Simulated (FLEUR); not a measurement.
# AlCo (Pm-3m) in FLEUR: further runs

The runs below take AlCo through equation of state, with r2SCAN.

Program: FLEUR MaX-R8.1 (later development tree). These are calculated values, not measurements. Logs are shortened: lines on timing, memory, paths and dates and some standing lists are left out, and cuts for length are marked.

### 1 The crystal as given

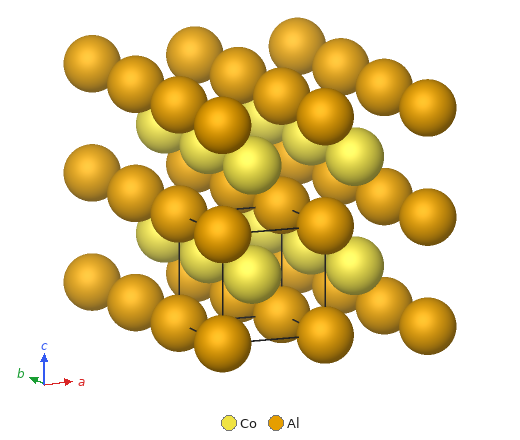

The structure, seen slightly off an axis (cobalt yellow, aluminium amber).

The cell is a database's computed one.

### 2 Equation of state, r2SCAN, collinear spin, ferromagnetic start, 10.53 Å³/atom (volume scaled by 0.94)

Input file inp.xml:

```xml
<?xml version="1.0" encoding="UTF-8" standalone="no"?>
<fleurInput fleurInputVersion="0.39">
   <comment>
      AlCo                                                                                                
   </comment>
   <calculationSetup>
      <cutoffs Kmax="5.05" Gmax="15.7" GmaxXC="15.7" numbands="0"/>
      <scfLoop itmax="80" minDistance="0.0001" maxIterBroyd="30" imix="Anderson" alpha="0.05" precondParam="0.0" spinf="2.0" sdNocoIR="T"/>
      <coreElectrons ctail="F" frcor="F" kcrel="0" coretail_lmax="0"/>
      <xcFunctional name="LibXC" relativisticCorrections="F">
         <LibXCName exchange="mgga_x_r2scan" correlation="mgga_c_r2scan"/>
         <AuxGGA exchange="117" correlation="130"/>
      </xcFunctional>
      <magnetism jspins="2"/>
      <soc l_soc="F" theta="0.0" phi="0.0" spav="F"/>
      <expertModes spex="0" secvar="F"/>
      <geometryOptimization l_f="F" forcealpha="1.0" forcemix="BFGS" epsdisp="0.00001" epsforce="0.00001"/>
      <ldaU l_linMix="F" mixParam="0.05" spinf="1.0"/>
   </calculationSetup>
   <cell>
      <bzIntegration valenceElectrons="28.0" mode="hist" fermiSmearingEnergy="0.00183747">
         <kPointListSelection listName="default-1"/>
         <!-- k-points included here -->
         <xi:include xmlns:xi="http://www.w3.org/2001/XInclude" href="kpts.xml"> </xi:include>
      </bzIntegration>
      <!-- symmetry operations included here -->
      <xi:include xmlns:xi="http://www.w3.org/2001/XInclude" href="sym.xml"> </xi:include>
      <bulkLattice scale="0.9795861087">
         <bravaisMatrix>
            <row-1>    5.3278999017180997     0.0000000000000000     0.0000000000000000</row-1>
            <row-2>    0.0000000000000000     5.3278999017180997     0.0000000000000000</row-2>
            <row-3>    0.0000000000000000     0.0000000000000000     5.3278999017180997</row-3>
         </bravaisMatrix>
      </bulkLattice>
   </cell>
   <atomSpecies>
      <species name="Cobalt (Co2.001" element="Co" atomicNumber="27">
         <mtSphere radius="2.2" gridPoints="751" logIncrement="0.016"/>
         <atomicCutoffs lmax="9" lnonsphr="9"/>
         <electronConfig flipSpins="F">
            <coreConfig>(1s1/2) (2s1/2) (2p1/2) (2p3/2)</coreConfig>
            <valenceConfig>(3s1/2) (3p1/2) (3p3/2) (4s1/2) (3d3/2) (3d5/2)</valenceConfig>
            <stateOccupation state="(3d3/2)" spinUp="1.5005" spinDown="1.2995"/>
            <stateOccupation state="(3d5/2)" spinUp="3.0" spinDown="1.2"/>
         </electronConfig>
         <energyParameters s="4" p="4" d="3" f="4"/>
         <lo type="SCLO" l="0" n="3" eDeriv="0"/>
         <lo type="SCLO" l="1" n="3" eDeriv="0"/>
         <lo type="SCLO" l="1" n="3" eDeriv="1"/>
         <lo type="SCLO" l="2" n="3" eDeriv="2"/>
         <lo type="SCLO" l="3" n="4" eDeriv="2"/>
      </species>
      <species name="Aluminum (Al)" element="Al" atomicNumber="13">
         <mtSphere radius="1.94" gridPoints="661" logIncrement="0.017"/>
         <atomicCutoffs lmax="8" lnonsphr="8"/>
         <electronConfig flipSpins="F">
            <coreConfig>(1s1/2)</coreConfig>
            <valenceConfig>(2s1/2) (2p1/2) (2p3/2) (3s1/2) (3p1/2) (3p3/2)</valenceConfig>
            <stateOccupation state="(3p1/2)" spinUp="0.166667" spinDown="0.166667"/>
            <stateOccupation state="(3p3/2)" spinUp="0.333333" spinDown="0.333333"/>
         </electronConfig>
         <energyParameters s="3" p="3" d="3" f="4"/>
         <lo type="SCLO" l="0" n="2" eDeriv="0"/>
         <lo type="SCLO" l="1" n="2" eDeriv="0"/>
         <lo type="SCLO" l="2" n="3" eDeriv="2"/>
         <lo type="SCLO" l="3" n="4" eDeriv="2"/>
      </species>
   </atomSpecies>
   <atomGroups>
      <atomGroup species="Cobalt (Co2.001">
         <relPos label="                   1">1.000/2.000 1.000/2.000 1.000/2.000</relPos>
         <force calculate="T" relaxXYZ="TTT"/>
      </atomGroup>
      <atomGroup species="Aluminum (Al)">
         <relPos label="                   2">.0000000000 .0000000000 .0000000000</relPos>
         <force calculate="T" relaxXYZ="TTT"/>
      </atomGroup>
   </atomGroups>
   <output dos="F" band="F" slice="F">
      <checks vchk="F" cdinf="F"/>
      <bandDOS minEnergy="-.5*Htr" maxEnergy="0.5*Htr" sigma="0.015" storeEVData="T"/>
      <vacuumDOS vacdos="F" integ="F" star="F" nstars="0" locx1="0.0" locy1="0.0" locx2="0.0" locy2="0.0" nstm="0" tworkf="0.0"/>
      <unfoldingBand unfoldBand="F" supercellX="1" supercellY="1" supercellZ="1"/>
      <plotting iplot="0" polar="F">
         <plot TwoD="T" vec1="  1.0  0.0  0.0" vec2="  0.0  1.0  0.0" vec3="  0.0  0.0  1.0" zero="  0.0  0.0  0.0" file="plot"/>
      </plotting>
      <chargeDensitySlicing numkpt="0" minEigenval="0.0" maxEigenval="0.0" nnne="0" pallst="F"/>
      <specialOutput eonly="F"/>
      <moessbauerParams electricFieldGradient="T" isomerShift="T" coreHyperfine="T" valenceHyperfine="T"/>
      <magneticCircularDichroism mcd="F" energyLo="-10.0" energyUp="0.0"/>
   </output>
  <!-- We include the file relax.xml here to enable relaxations (see documentation) -->
  <xi:include xmlns:xi="http://www.w3.org/2001/XInclude" href="relax.xml"> <xi:fallback/> </xi:include>
</fleurInput>
```

Potentials or basis: all-electron, FLAPW.

Run with:

```console
$ inpgen -f crystal.txt -profile fastHighL
$ # inp.xml edited to the form shown
$ fleur_MPI
```

Log:

```text
Welcome to FLEUR        (www.flapw.de)
      MaX-Release 8.1          (www.max-centre.eu)
 func_ids         498         497         498         497
 MetaGGA potential functional detected - V_tau will be computed
 Auxiliary Potential for radial basis: exchange=         117  correlation=         130
The functional 'Re-regularized SCAN exchange by Furness et al' is an exchange functional, it belongs to the 'MGGA' family and is defined in the reference(s):
[1] J. W. Furness, A. D. Kaplan, J. Ning, J. P. Perdew, and J. Sun.,  J. Phys. Chem. Lett. 11, 8208-8215 (2020)
[2] J. W. Furness, A. D. Kaplan, J. Ning, J. P. Perdew, and J. Sun.,  J. Phys. Chem. Lett. 11, 9248-9248 (2020)
The functional 'Re-regularized SCAN correlation by Furness et al' is a correlation functional, it belongs to the 'MGGA' family and is defined in the reference(s):
[1] J. W. Furness, A. D. Kaplan, J. Ning, J. P. Perdew, and J. Sun.,  J. Phys. Chem. Lett. 11, 8208-8215 (2020)
[2] J. W. Furness, A. D. Kaplan, J. Ning, J. P. Perdew, and J. Sun.,  J. Phys. Chem. Lett. 11, 9248-9248 (2020)
 Using same functional for VXC and EXC

 ========== k-point set info ==========
 Selected k-point list: default-1
 k-point list type: mesh
 9 x 9 x 9
 Number of k points: 35

 ------------Calculation Setup---------------------------
 Number of MPI-tasks      :            1
 Number of PE/node        :            1
 Number of OMP-threads    :            1
 Most efficient MPI parallelization for:
           1           5           7          35
 Additional eigenvalue parallelization possible
 Number of basis functions:          386
 Approximate size of matrices (H+S) per k-point:         0.002 GB
 --------------------------------------------------------
The functional 'Hammer, Hansen, and Norskov' is an exchange functional, it belongs to the 'GGA' family and is defined in the reference(s):
[1] B. Hammer, L. B. Hansen, and J. K. Nørskov.,  Phys. Rev. B 59, 7413 (1999)
The functional 'Perdew, Burke & Ernzerhof' is a correlation functional, it belongs to the 'GGA' family and is defined in the reference(s):
[1] J. P. Perdew, K. Burke, and M. Ernzerhof.,  Phys. Rev. Lett. 77, 3865 (1996)
[2] J. P. Perdew, K. Burke, and M. Ernzerhof.,  Phys. Rev. Lett. 78, 1396 (1997)
 Using same functional for VXC and EXC
 Using auxiliary GGA potential for the first iteration of MetaGGA calculation.
 Reset of history
 Reset of history
 Iteration:     1   Distance:      32.70863048 me/bohr^3
The functional 'Hammer, Hansen, and Norskov' is an exchange functional, it belongs to the 'GGA' family and is defined in the reference(s):
[1] B. Hammer, L. B. Hansen, and J. K. Nørskov.,  Phys. Rev. B 59, 7413 (1999)
The functional 'Perdew, Burke & Ernzerhof' is a correlation functional, it belongs to the 'GGA' family and is defined in the reference(s):
[1] J. P. Perdew, K. Burke, and M. Ernzerhof.,  Phys. Rev. Lett. 77, 3865 (1996)
[2] J. P. Perdew, K. Burke, and M. Ernzerhof.,  Phys. Rev. Lett. 78, 1396 (1997)
 Using same functional for VXC and EXC
 Iteration:     2   Distance:      25.32465106 me/bohr^3
The functional 'Hammer, Hansen, and Norskov' is an exchange functional, it belongs to the 'GGA' family and is defined in the reference(s):
[1] B. Hammer, L. B. Hansen, and J. K. Nørskov.,  Phys. Rev. B 59, 7413 (1999)
The functional 'Perdew, Burke & Ernzerhof' is a correlation functional, it belongs to the 'GGA' family and is defined in the reference(s):
[1] J. P. Perdew, K. Burke, and M. Ernzerhof.,  Phys. Rev. Lett. 77, 3865 (1996)
[2] J. P. Perdew, K. Burke, and M. Ernzerhof.,  Phys. Rev. Lett. 78, 1396 (1997)
 Using same functional for VXC and EXC
 Iteration:     3   Distance:      23.63153119 me/bohr^3
The functional 'Hammer, Hansen, and Norskov' is an exchange functional, it belongs to the 'GGA' family and is defined in the reference(s):
[1] B. Hammer, L. B. Hansen, and J. K. Nørskov.,  Phys. Rev. B 59, 7413 (1999)
The functional 'Perdew, Burke & Ernzerhof' is a correlation functional, it belongs to the 'GGA' family and is defined in the reference(s):
[1] J. P. Perdew, K. Burke, and M. Ernzerhof.,  Phys. Rev. Lett. 77, 3865 (1996)
[2] J. P. Perdew, K. Burke, and M. Ernzerhof.,  Phys. Rev. Lett. 78, 1396 (1997)
 Using same functional for VXC and EXC
 Iteration:     4   Distance:      18.54099763 me/bohr^3
The functional 'Hammer, Hansen, and Norskov' is an exchange functional, it belongs to the 'GGA' family and is defined in the reference(s):
[1] B. Hammer, L. B. Hansen, and J. K. Nørskov.,  Phys. Rev. B 59, 7413 (1999)
The functional 'Perdew, Burke & Ernzerhof' is a correlation functional, it belongs to the 'GGA' family and is defined in the reference(s):
[1] J. P. Perdew, K. Burke, and M. Ernzerhof.,  Phys. Rev. Lett. 77, 3865 (1996)
[2] J. P. Perdew, K. Burke, and M. Ernzerhof.,  Phys. Rev. Lett. 78, 1396 (1997)
 Using same functional for VXC and EXC
 Iteration:     5   Distance:      13.35775716 me/bohr^3
The functional 'Hammer, Hansen, and Norskov' is an exchange functional, it belongs to the 'GGA' family and is defined in the reference(s):
[1] B. Hammer, L. B. Hansen, and J. K. Nørskov.,  Phys. Rev. B 59, 7413 (1999)
The functional 'Perdew, Burke & Ernzerhof' is a correlation functional, it belongs to the 'GGA' family and is defined in the reference(s):
[1] J. P. Perdew, K. Burke, and M. Ernzerhof.,  Phys. Rev. Lett. 77, 3865 (1996)
[2] J. P. Perdew, K. Burke, and M. Ernzerhof.,  Phys. Rev. Lett. 78, 1396 (1997)
 Using same functional for VXC and EXC
 Iteration:     6   Distance:      11.28962781 me/bohr^3
The functional 'Hammer, Hansen, and Norskov' is an exchange functional, it belongs to the 'GGA' family and is defined in the reference(s):
[1] B. Hammer, L. B. Hansen, and J. K. Nørskov.,  Phys. Rev. B 59, 7413 (1999)
The functional 'Perdew, Burke & Ernzerhof' is a correlation functional, it belongs to the 'GGA' family and is defined in the reference(s):
[1] J. P. Perdew, K. Burke, and M. Ernzerhof.,  Phys. Rev. Lett. 77, 3865 (1996)
[2] J. P. Perdew, K. Burke, and M. Ernzerhof.,  Phys. Rev. Lett. 78, 1396 (1997)
 Using same functional for VXC and EXC
 Iteration:     7   Distance:      10.03630880 me/bohr^3
The functional 'Hammer, Hansen, and Norskov' is an exchange functional, it belongs to the 'GGA' family and is defined in the reference(s):
[1] B. Hammer, L. B. Hansen, and J. K. Nørskov.,  Phys. Rev. B 59, 7413 (1999)
The functional 'Perdew, Burke & Ernzerhof' is a correlation functional, it belongs to the 'GGA' family and is defined in the reference(s):
[1] J. P. Perdew, K. Burke, and M. Ernzerhof.,  Phys. Rev. Lett. 77, 3865 (1996)
[2] J. P. Perdew, K. Burke, and M. Ernzerhof.,  Phys. Rev. Lett. 78, 1396 (1997)
 Using same functional for VXC and EXC
 Iteration:     8   Distance:       8.39024039 me/bohr^3
The functional 'Hammer, Hansen, and Norskov' is an exchange functional, it belongs to the 'GGA' family and is defined in the reference(s):
[1] B. Hammer, L. B. Hansen, and J. K. Nørskov.,  Phys. Rev. B 59, 7413 (1999)
The functional 'Perdew, Burke & Ernzerhof' is a correlation functional, it belongs to the 'GGA' family and is defined in the reference(s):
[1] J. P. Perdew, K. Burke, and M. Ernzerhof.,  Phys. Rev. Lett. 77, 3865 (1996)
[2] J. P. Perdew, K. Burke, and M. Ernzerhof.,  Phys. Rev. Lett. 78, 1396 (1997)
 Using same functional for VXC and EXC
 Iteration:     9   Distance:       7.30401720 me/bohr^3
[... 211 lines left out ...]
[1] B. Hammer, L. B. Hansen, and J. K. Nørskov.,  Phys. Rev. B 59, 7413 (1999)
The functional 'Perdew, Burke & Ernzerhof' is a correlation functional, it belongs to the 'GGA' family and is defined in the reference(s):
[1] J. P. Perdew, K. Burke, and M. Ernzerhof.,  Phys. Rev. Lett. 77, 3865 (1996)
[2] J. P. Perdew, K. Burke, and M. Ernzerhof.,  Phys. Rev. Lett. 78, 1396 (1997)
 Using same functional for VXC and EXC
 Iteration:    40   Distance:       0.01296379 me/bohr^3
The functional 'Hammer, Hansen, and Norskov' is an exchange functional, it belongs to the 'GGA' family and is defined in the reference(s):
[1] B. Hammer, L. B. Hansen, and J. K. Nørskov.,  Phys. Rev. B 59, 7413 (1999)
The functional 'Perdew, Burke & Ernzerhof' is a correlation functional, it belongs to the 'GGA' family and is defined in the reference(s):
[1] J. P. Perdew, K. Burke, and M. Ernzerhof.,  Phys. Rev. Lett. 77, 3865 (1996)
[2] J. P. Perdew, K. Burke, and M. Ernzerhof.,  Phys. Rev. Lett. 78, 1396 (1997)
 Using same functional for VXC and EXC
 Iteration:    41   Distance:       0.00047887 me/bohr^3
The functional 'Hammer, Hansen, and Norskov' is an exchange functional, it belongs to the 'GGA' family and is defined in the reference(s):
[1] B. Hammer, L. B. Hansen, and J. K. Nørskov.,  Phys. Rev. B 59, 7413 (1999)
The functional 'Perdew, Burke & Ernzerhof' is a correlation functional, it belongs to the 'GGA' family and is defined in the reference(s):
[1] J. P. Perdew, K. Burke, and M. Ernzerhof.,  Phys. Rev. Lett. 77, 3865 (1996)
[2] J. P. Perdew, K. Burke, and M. Ernzerhof.,  Phys. Rev. Lett. 78, 1396 (1997)
 Using same functional for VXC and EXC
 Iteration:    42   Distance:       0.00059058 me/bohr^3
The functional 'Hammer, Hansen, and Norskov' is an exchange functional, it belongs to the 'GGA' family and is defined in the reference(s):
[1] B. Hammer, L. B. Hansen, and J. K. Nørskov.,  Phys. Rev. B 59, 7413 (1999)
The functional 'Perdew, Burke & Ernzerhof' is a correlation functional, it belongs to the 'GGA' family and is defined in the reference(s):
[1] J. P. Perdew, K. Burke, and M. Ernzerhof.,  Phys. Rev. Lett. 77, 3865 (1996)
[2] J. P. Perdew, K. Burke, and M. Ernzerhof.,  Phys. Rev. Lett. 78, 1396 (1997)
 Using same functional for VXC and EXC
 Iteration:    43   Distance:       0.00054314 me/bohr^3
The functional 'Hammer, Hansen, and Norskov' is an exchange functional, it belongs to the 'GGA' family and is defined in the reference(s):
[1] B. Hammer, L. B. Hansen, and J. K. Nørskov.,  Phys. Rev. B 59, 7413 (1999)
The functional 'Perdew, Burke & Ernzerhof' is a correlation functional, it belongs to the 'GGA' family and is defined in the reference(s):
[1] J. P. Perdew, K. Burke, and M. Ernzerhof.,  Phys. Rev. Lett. 77, 3865 (1996)
[2] J. P. Perdew, K. Burke, and M. Ernzerhof.,  Phys. Rev. Lett. 78, 1396 (1997)
 Using same functional for VXC and EXC
 Iteration:    44   Distance:       0.00052446 me/bohr^3
The functional 'Hammer, Hansen, and Norskov' is an exchange functional, it belongs to the 'GGA' family and is defined in the reference(s):
[1] B. Hammer, L. B. Hansen, and J. K. Nørskov.,  Phys. Rev. B 59, 7413 (1999)
The functional 'Perdew, Burke & Ernzerhof' is a correlation functional, it belongs to the 'GGA' family and is defined in the reference(s):
[1] J. P. Perdew, K. Burke, and M. Ernzerhof.,  Phys. Rev. Lett. 77, 3865 (1996)
[2] J. P. Perdew, K. Burke, and M. Ernzerhof.,  Phys. Rev. Lett. 78, 1396 (1997)
 Using same functional for VXC and EXC
 Iteration:    45   Distance:       0.00009049 me/bohr^3

 ********************************************************************
 Run finished successfully
 Stop message:
   all done
 ********************************************************************
```

Run time: 2.1 min. Hardware: 1 thread of Intel Xeon 6975P-C (Granite Rapids), shared host; peak memory 0.12 GiB.

Results:

```
Free energy                                           : -44533.6195 eV
Band gap on the k mesh                                : none (metal or under the smearing width)
Net moment                                            : 0.00 μB per cell
Valence electrons inside the program's atomic spheres : Co 16.07; Al 8.94 (radii Co 2.2, Al 1.94 bohr)
```

Caveat: the starting moments collapsed, and a magnetic state may lie lower; the meta-GGA is that of a development version, with a GGA for the radial functions and cores and without core tails.

### 3 Equation of state, r2SCAN, collinear spin, ferromagnetic start, 10.76 Å³/atom (volume scaled by 0.96)

inp.xml: that of step 2 with these lines changed.

```diff
@@ -27,3 +27,3 @@
       <xi:include xmlns:xi="http://www.w3.org/2001/XInclude" href="sym.xml"> </xi:include>
-      <bulkLattice scale="0.9795861087">
+      <bulkLattice scale="0.9864848297">
          <bravaisMatrix>
```

Potentials or basis: all-electron, FLAPW.

Run with:

```console
$ inpgen -f crystal.txt -profile fastHighL
$ # inp.xml edited to the form shown
$ fleur_MPI
```

Run time: 2.4 min. Hardware: 1 thread of Intel Xeon 6975P-C (Granite Rapids), shared host; peak memory 0.12 GiB.

It converged, with:

```yaml
Free_energy: -44533.6543 eV
Band_gap_on_the_k_mesh: none (metal or under the smearing width)
Net_moment: 0.00 μB per cell
Valence_electrons_inside_the_program's_atomic_spheres: Co 16.04; Al 8.92 (radii Co 2.2, Al 1.94 bohr)
```

Caveat: the starting moments collapsed, and a magnetic state may lie lower; the meta-GGA is that of a development version, with a GGA for the radial functions and cores and without core tails.

### 4 Equation of state, r2SCAN, collinear spin, ferromagnetic start, 11.21 Å³/atom

inp.xml: that of step 3 with these lines changed.

```diff
@@ -27,3 +27,3 @@
       <xi:include xmlns:xi="http://www.w3.org/2001/XInclude" href="sym.xml"> </xi:include>
-      <bulkLattice scale="0.9864848297">
+      <bulkLattice scale="1.0000000000">
          <bravaisMatrix>
```

Run with:

```console
$ inpgen -f crystal.txt -profile fastHighL
$ # inp.xml edited to the form shown
$ fleur_MPI
```

Run time: 2.4 min. Hardware: 1 thread of Intel Xeon 6975P-C (Granite Rapids), shared host; peak memory 0.12 GiB.

It converged, with:

* Free energy: -44533.6836 eV
* Band gap on the k mesh: none (metal or under the smearing width)
* Net moment: 0.00 μB per cell
* Valence electrons inside the program's atomic spheres: Co 15.98; Al 8.88 (radii Co 2.2, Al 1.94 bohr)

Caveat: the starting moments collapsed, and a magnetic state may lie lower; the meta-GGA is that of a development version, with a GGA for the radial functions and cores and without core tails.

### 5 Equation of state, r2SCAN, collinear spin, ferromagnetic start, 11.88 Å³/atom (volume scaled by 1.06)

inp.xml: that of step 4 with these lines changed.

```diff
@@ -27,3 +27,3 @@
       <xi:include xmlns:xi="http://www.w3.org/2001/XInclude" href="sym.xml"> </xi:include>
-      <bulkLattice scale="1.0000000000">
+      <bulkLattice scale="1.0196128224">
          <bravaisMatrix>
```

Run with:

```console
$ inpgen -f crystal.txt -profile fastHighL
$ # inp.xml edited to the form shown
$ fleur_MPI
```

It took 92 s on 1 thread of Intel Xeon 6975P-C (Granite Rapids), shared host; peak memory 0.12 GiB.

It converged, with:

```
Free energy                                           : -44533.6477 eV
Band gap on the k mesh                                : none (metal or under the smearing width)
Net moment                                            : 0.21 μB per cell
Site moments                                          : Co +0.30; Al -0.02 μB
Valence electrons inside the program's atomic spheres : Co 15.90; Al 8.83 (radii Co 2.2, Al 1.94 bohr)
```

Caveat: the meta-GGA is that of a development version, with a GGA for the radial functions and cores and without core tails.
